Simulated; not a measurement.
## Energy of TiAu along an even scaling of the cell

System: TiAu (Pmma, 4 atoms in the cell).
Method: Kohn-Sham DFT of a periodic cell, PBEsol, all-electron LAPW, scalar-relativistic, no spin polarisation.

The 7 runs differ only in the geometry, by an even scaling of the cell at fixed fractional positions. The structure derives from a Materials Project entry.

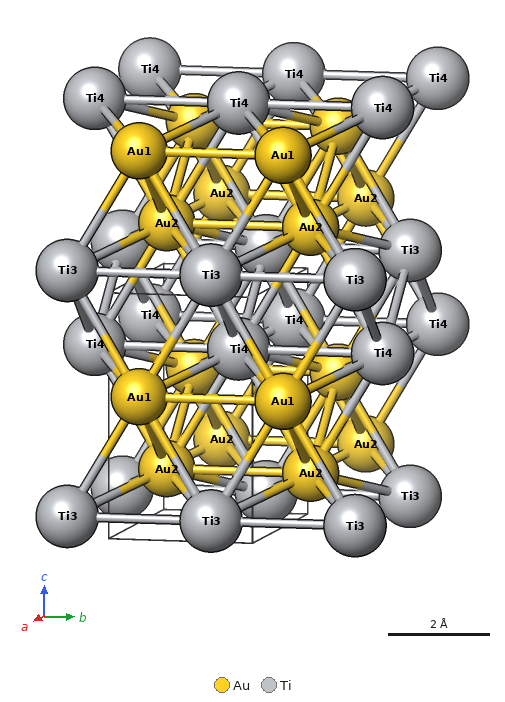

Figure 1. The structure of run 4 (ball-and-stick view of the cell of the calculation, repeated 2 × 2 × 2, seen slightly off an axis; atoms are numbered from 1 in the order of the input). An atom can appear more than once, as a periodic image.

### Input of run 4
```yaml
crystal:
  lattice:
    - [4.61507137, 0.0, 0.0]
    - [0.0, 2.9551944, 0.0]
    - [0.0, 0.0, 4.947513]
  atoms:
    - { symbol: Au, position: [0.75, 0.5, 0.67588952] }
    - { symbol: Au, position: [0.25, 0.5, 0.32411048] }
    - { symbol: Ti, position: [0.75, 0.0, 0.17980949] }
    - { symbol: Ti, position: [0.25, 0.0, 0.82019051] }
kpoints:
  mp_grid: { grid: [6, 9, 6] }
scf:
  occupations: { method: fermi_dirac, width: 0.05 }
hamiltonian:
  xc: pbesol
  pseudopotentials: { kind: all_electron, lapw: { basis_error: 0.001 } }
output:
  forces: true
  stress: true
  eigenvalues: true
```

Command:
```bash
dft run input.yaml --threads 2 --pin off --max-ram 8192MiB --backend cpu --events-out ev --progress --plain --runs-dir out
```

Lattice vectors (Å) and fractional positions of run 4:
```
   4.615071    0.000000    0.000000
   0.000000    2.955194    0.000000
   0.000000    0.000000    4.947513
Au  0.750000  0.500000  0.675890
Au  0.250000  0.500000  0.324110
Ti  0.750000  0.000000  0.179809
Ti  0.250000  0.000000  0.820191
```

Run 3 differs from it as follows:
```diff
-    - [4.61507137, 0.0, 0.0]
-    - [0.0, 2.9551944, 0.0]
-    - [0.0, 0.0, 4.947513]
+    - [4.5840968034, 0.0, 0.0]
+    - [0.0, 2.9353602829, 0.0]
+    - [0.0, 0.0, 4.9143072143]
```

### Results, with one run withheld

| run | volume per atom (Å³) | free energy per atom, from the lowest run given (meV) | pressure (GPa) |
| --- | --- | --- | --- |
| 1 | 15.857 | 4.37 | 3.96 |
| 2 | 16.194 | 0.00 | 0.26 |
| 3 | 16.532 | ? | ? |
| 4 | 16.869 | 12.48 | −5.93 |
| 5 | 17.206 | 27.74 | −8.51 |
| 6 | 17.544 | 48.11 | −10.78 |
| 7 | 17.881 | 72.98 | −12.79 |

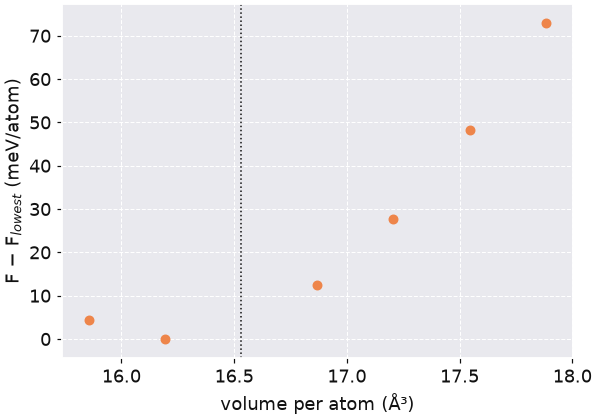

Figure 2. Free energy per atom of the runs given; the dotted line marks run 3.

What should run 3 give?

A cubic polynomial in V^(−2/3) (the Birch–Murnaghan form), fitted to the 6 runs given, misses them by at most 0.02 meV per atom. With x = V^(−2/3) − 0.15185 Å⁻², it reads F = 13.643 − 6440.7 x + 7.5009e+05 x² + 2.1374e+06 x³ (meV per atom). At run 3 it gives 2.99 meV per atom, and the run itself gives 2.98. The slope of the fit gives a pressure −dF/dV of −3.03 GPa there, and the run prints −3.02 GPa. The fit has its minimum at 16.219 Å³ per atom, where V d²F/dV² gives 166 GPa. Cell shape and fractional positions are held, so this is the stiffness under even scaling; the relaxed bulk modulus wasn't computed.

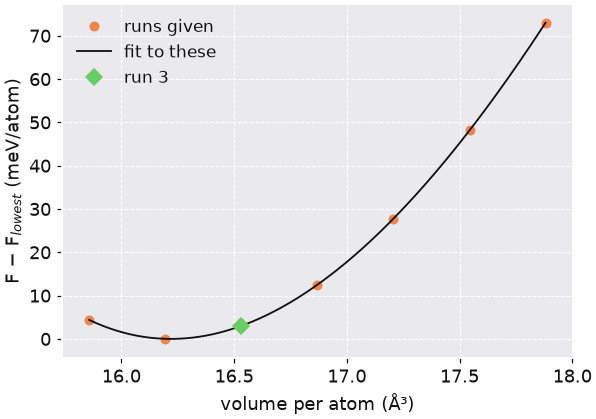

Figure 3. The fit and the withheld run.

### Output, shortened to warnings, some set-up lines, iterations and results (run 3)
```
Basis set: ecut = 250.73575116671313 eV, 597 PW (Γ), exchange–correlation at level 2
Symmetry: 8 space group operations
k-points: 80 of 324
Initial density: superposition of atomic densities (chi_scale 0.1, normalization cell, long waves kept (reshape's long-wave potential 0.01 eV rms))
[...]
SCF iter   1: F=—  HF=-1080586.470835 eV  |F-HF|=—  |Δ(HF+E_count)|=         —  Δρ=7.86e-2  dr2=1.04e1  ethr=9.47e-3  ⟨swp⟩=2.0  Hψ=33001  notcnv=0
SCF iter   2: F=—  HF=-1080587.043368 eV  |F-HF|=—  |Δ(HF+E_count)|=   5.73e-1  Δρ=5.81e-2  dr2=4.68e0  ethr=9.47e-3  ⟨swp⟩=2.1  Hψ=15846  notcnv=0
SCF iter   3: F=—  HF=-1080582.311259 eV  |F-HF|=—  |Δ(HF+E_count)|=    4.73e0  Δρ=1.20e-2  dr2=1.39e-1  ethr=1.27e-4  ⟨swp⟩=2.0  Hψ=26999  notcnv=0
SCF iter   4: F=—  HF=-1080582.244697 eV  |F-HF|=—  |Δ(HF+E_count)|=         —  Δρ=9.44e-3  dr2=1.93e-1  ethr=1.27e-4  ⟨swp⟩=2.0  Hψ=16640  notcnv=0
SCF iter   5: F=—  HF=-1080582.212009 eV  |F-HF|=—  |Δ(HF+E_count)|=   3.27e-2  Δρ=4.16e-3  dr2=2.62e-2  ethr=1.27e-4  ⟨swp⟩=2.0  Hψ=15246  notcnv=0
SCF iter   6: F=—  HF=-1080582.202608 eV  |F-HF|=—  |Δ(HF+E_count)|=   9.40e-3  Δρ=1.60e-3  dr2=5.34e-3  ethr=2.39e-5  ⟨swp⟩=2.0  Hψ=15869  notcnv=0
SCF iter   7: F=—  HF=-1080582.201590 eV  |F-HF|=—  |Δ(HF+E_count)|=   1.02e-3  Δρ=9.04e-4  dr2=1.60e-3  ethr=4.86e-6  ⟨swp⟩=2.0  Hψ=15863  notcnv=0
SCF iter   8: F=—  HF=-1080582.201152 eV  |F-HF|=—  |Δ(HF+E_count)|=   4.38e-4  Δρ=3.42e-4  dr2=1.38e-4  ethr=1.45e-6  ⟨swp⟩=2.0  Hψ=15863  notcnv=0
SCF iter   9: F=—  HF=-1080582.201127 eV  |F-HF|=—  |Δ(HF+E_count)|=   2.46e-5  Δρ=9.22e-5  dr2=6.33e-6  ethr=1.25e-7  ⟨swp⟩=2.0  Hψ=15863  notcnv=0
SCF iter  10: F=—  HF=-1080582.201125 eV  |F-HF|=—  |Δ(HF+E_count)|=   1.81e-6  Δρ=4.17e-5  dr2=2.40e-6  ethr=5.75e-9  ⟨swp⟩=2.1  Hψ=15871  notcnv=0
SCF iter  11: F=—  HF=-1080582.201124 eV  |F-HF|=—  |Δ(HF+E_count)|=   7.88e-7  Δρ=1.59e-5  dr2=3.08e-7  ethr=2.19e-9  ⟨swp⟩=2.0  Hψ=15863  notcnv=0
SCF iter  12: F=-1080582.201124 eV  HF=-1080582.201124 eV  |F-HF|=1.23e-8  |Δ(HF+E_count)|=   7.45e-8  Δρ=5.61e-6  dr2=1.75e-8  ethr=2.80e-10  ⟨swp⟩=2.0  Hψ=15863  notcnv=0
SCF 1 converged in 12 iterations: F = -1080582.201124 eV  dr2 = 1.75e-8
SCF converged after 12 iterations
Free energy (F): -1080582.201124 eV
Harris-Foulkes:  -1080582.201124 eV  (|F-HF|=1.23e-8)
Internal energy: -1080582.151475 eV  (E = F + TS)
E sigma→0 (E₀):  -1080582.176300 eV
Entropy (-TS):   -0.049649 eV (-12.412 meV/atom)
Fermi energy:    20.529073 eV
--- Per-component energies (eV) ---
  E_band       = -8308.676973
  E_kinetic    = 1225465.062423
  E_xc         = -21785.586266
  E_electrostatic = -2284261.627633  (all electrons and nuclei)
  E_smearing   = -0.049649  (= −TS)
  E_closure    = 0.000000  (closes the sum)
  E_atoms      = -1080558.220325  (free atoms, spherical and without spin; not in F)
  Σ components = -1080582.201124   (vs F -1080582.201124, Δ=0.00e0)
  Basis errors (estimates in eV, not in F): energy 1.7e-4 per atom: plane waves 1.4e-4 (7.3e-5 summed), levels above the bands 9.5e-65, relativity 5.5e-9, radial functions 3.0e-5, core shells 1.1e-7; eigenvalues (radial functions only) 7.8e-7; not estimated: angular momenta, meshes, grids; target …
--- Forces (eV/Å), atoms counted from 1 ---
  atom   1  Au     0.00000000     0.00000000     0.13778400
  atom   2  Au     0.00000000     0.00000000    -0.13778400
  atom   3  Ti     0.00000000     0.00000000     0.30416081
  atom   4  Ti     0.00000000    -0.00000000    -0.30416081
  max |Σ_I F_I| component: 5.55e-17 eV/Å
--- Stress (GPa, compression-positive) ---
       -1.881673       0.000000       0.000000
        0.000000      -5.323915      -0.000000
        0.000000      -0.000000      -1.865735
  P = ⅓ Tr σ = -3.0238 GPa (-30.238 kbar)
```

Notes: Spin–orbit coupling is left out, which matters for Au.

Cost: 7 timed runs behind this (PBEsol single point; inputs of 4 atoms) took 55 to 57 s of wall time each (median 56 s), on 2 threads of Arm Neoverse V2. The hosts were shared, and the program was a development build.
